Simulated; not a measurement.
# CH3AlBrF: a few dozen steps of dynamics

Aim: follow CH3AlBrF for 50 steps with a Nosé-Hoover thermostat (1000 K) and see how far bonds stretch and how energy moves between motion and potential.

Method: PBE/6-31G* with D3(BJ) dispersion; program: unnamed code, Gaussian basis.

## 1. The relaxed structure

The structure was relaxed beforehand with PBE0-D4 in a triple-zeta def2 set.

7 atoms, charge 0, spin multiplicity 1.

Atoms are counted from 1 here; the program's logs count them from 0.

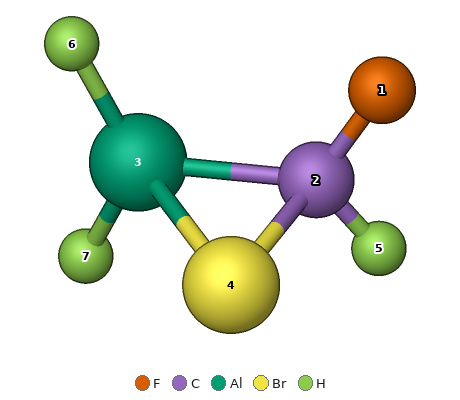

The structure; fluorine orange, carbon purple, aluminium teal, bromine yellow, hydrogen green; atoms are numbered from 1 in the order of the file.

## 2. The run

The input, in.yaml:

```yaml
crystal:
  periodic: [false, false, false]
  atoms:
    - {symbol: F, position_ang: [-1.209853, -1.600704, 0.231911]}
    - {symbol: C, position_ang: [-0.300568, -0.824577, -0.369802]}
    - {symbol: Al, position_ang: [0.670591, 0.629206, 0.573090]}
    - {symbol: Br, position_ang: [-1.265953, 0.908290, -1.073975]}
    - {symbol: H, position_ang: [-0.009697, -1.282260, -1.316803]}
    - {symbol: H, position_ang: [0.178201, 0.972712, 2.031781]}
    - {symbol: H, position_ang: [1.998479, 1.129333, -0.121802]}
basis:
  gaussian: {orbitals: "6-31G*"}
hamiltonian: {xc: {name: PBE}, dispersion: d3bj}
md: {timestep: 0.5 fs, n_steps: 50, ensemble: nvt_nose_hoover, temperature: 1000, initial_velocities: maxwell_boltzmann, seed: 386}
```

Command:

```console
$ dft run in.yaml --threads 2 --pin off --events-out ev --progress --plain --max-ram 4352MiB
```

The log of the run, shortened:

```text
Functional definition: PBE
  name "PBE"
  cite "Perdew, Burke & Ernzerhof, Phys. Rev. Lett. 77, 3865 (1996) doi:10.1103/PhysRevLett.77.3865"
  parent pbe
[...]
985 factors; their error is unknown
[...]
mean field -80418.37739425 eV, -2955.3208597046 hartree, gradient 2.4e-5 eV, S^2 0.000000; 0 other end points of the search recorded, 0 dependent functions left out
[...]
reference -80418.37743474 eV, -2955.3208611926 hartree; 33, 33 occupied and 57, 57 virtual orbitals, 985 factors
md step     0: t =     0.00 fs  T =  1000.0 K  F+E_penalty+E_count = -80418.51802557 eV  E_kin = 0.646300 eV  conserved = -80417.87172557 eV  (27 SCF iters)
[...]
md step    12: t =     6.00 fs  T =   597.8 K  F+E_penalty+E_count = -80418.25720320 eV  E_kin = 0.386351 eV  conserved = -80417.87101101 eV  (30 SCF iters)
[...]
md step    24: t =    12.00 fs  T =   484.3 K  F+E_penalty+E_count = -80418.18327132 eV  E_kin = 0.312996 eV  conserved = -80417.87141789 eV  (32 SCF iters)
[...]
md step    36: t =    18.00 fs  T =   221.8 K  F+E_penalty+E_count = -80418.01179273 eV  E_kin = 0.143329 eV  conserved = -80417.87103998 eV  (29 SCF iters)
[...]
md step    48: t =    24.00 fs  T =   485.5 K  F+E_penalty+E_count = -80418.17995229 eV  E_kin = 0.313792 eV  conserved = -80417.87119570 eV  (31 SCF iters)
[...]
md step    49: t =    24.50 fs  T =   522.2 K  F+E_penalty+E_count = -80418.20319888 eV  E_kin = 0.337470 eV  conserved = -80417.87116833 eV  (31 SCF iters)
[...]
md step    50: t =    25.00 fs  T =   558.7 K  F+E_penalty+E_count = -80418.22633330 eV  E_kin = 0.361073 eV  conserved = -80417.87114232 eV  (29 SCF iters)
Total energy: -80418.22637381 eV, -2955.3153098060 hartree
Atom 0 at    -1.259344    -1.669036     0.243320 Å, force     1.895740     0.363460    -0.689514 eV/Å
Atom 1 at    -0.160259    -1.036510    -0.344482 Å, force    -2.262914     0.441626     0.314936 eV/Å
Atom 2 at     0.681114     0.663150     0.568510 Å, force    -0.316456    -0.163135    -0.478948 eV/Å
Atom 3 at    -1.278735     0.944123    -1.077388 Å, force     0.712734    -0.207666     0.126441 eV/Å
Atom 4 at    -0.044705    -1.427088    -1.399066 Å, force     0.104002     0.026655     0.816224 eV/Å
Atom 5 at     0.072601     1.289577     1.932182 Å, force     0.158339    -0.369293    -0.178973 eV/Å
Atom 6 at     2.131539     1.021473    -0.063569 Å, force    -0.291446    -0.091647     0.089834 eV/Å
Dipole moment:     0.165752    -0.328958    -0.081006 e Å
```

Wall time 89 s (2 threads of Arm Neoverse V1, shared host).

## 3. The trajectory

Every 4 steps, with energies from the start:

```csv
time (fs),T (K),potential (meV),conserved (meV),C2–Br4 (Å)
0.0,1000,0.0,0.00,2.105
2.0,923,50.1,0.21,2.141
4.0,736,171.4,0.68,2.177
6.0,598,260.8,0.72,2.212
8.0,533,302.8,0.62,2.245
10.0,512,316.8,0.53,2.274
12.0,484,334.8,0.31,2.301
14.0,383,400.9,0.55,2.324
16.0,276,470.6,0.72,2.345
18.0,222,506.2,0.69,2.363
20.0,226,504.4,0.87,2.377
22.0,332,435.9,0.67,2.385
24.0,486,338.1,0.53,2.389
```

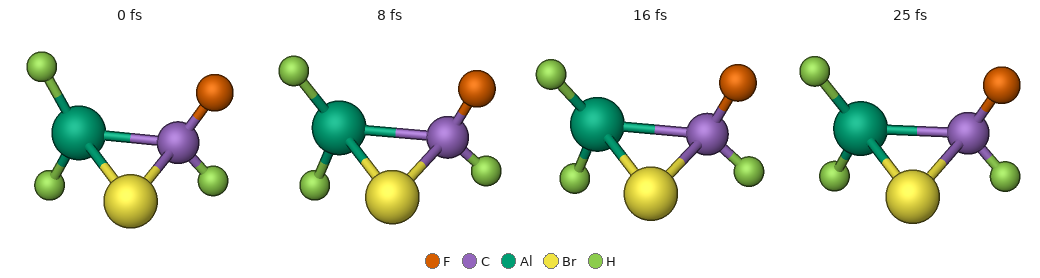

Four frames; sticks are those of the first frame.

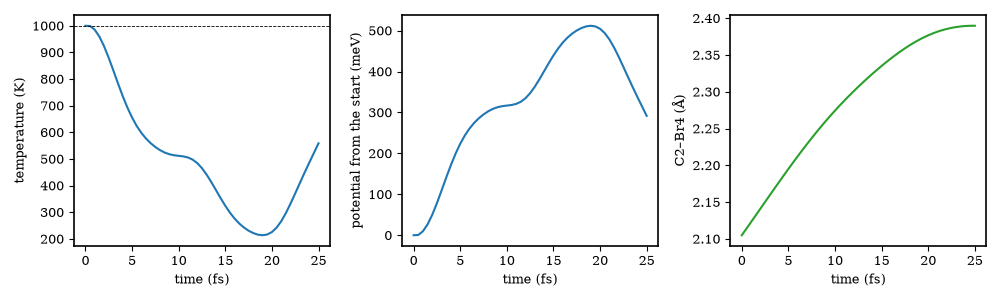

Temperature (the set value dashed), potential energy and the bond that swings most.

Positions (Å) and forces (eV/Å) at 25.0 fs:

```xyz
7

F    -1.259   -1.669    0.243    1.896    0.363   -0.690
C    -0.160   -1.037   -0.344   -2.263    0.442    0.315
Al    0.681    0.663    0.569   -0.316   -0.163   -0.479
Br   -1.279    0.944   -1.077    0.713   -0.208    0.126
H    -0.045   -1.427   -1.399    0.104    0.027    0.816
H     0.073    1.290    1.932    0.158   -0.369   -0.179
H     2.132    1.021   -0.064   -0.291   -0.092    0.090
```

## 4. What came out

| quantity | value |
| --- | --- |
| length | 50 steps of 0.5 fs |
| temperature, first and last frame | 1000, 559 K |
| temperature, second half | mean 335 K, from 214 to 559 K |
| swing of the potential | 512 meV |
| largest change of the conserved energy | 0.88 meV |
| range of C2–Br4 | 2.105 to 2.390 Å |

**Reading.** From 1000 K at the start the temperature swings between 214 and 1000 K: with 7 atoms it has no steady value yet; starting near a minimum, about half of the kinetic energy flows into the potential. The conserved energy moves by 0.88 meV, 0.2 % of the potential's swing, so the step is short enough for this stretch. C2–Br4 swings most, by 0.28 Å; no bond breaks. A run of 25 fs gives no averages.
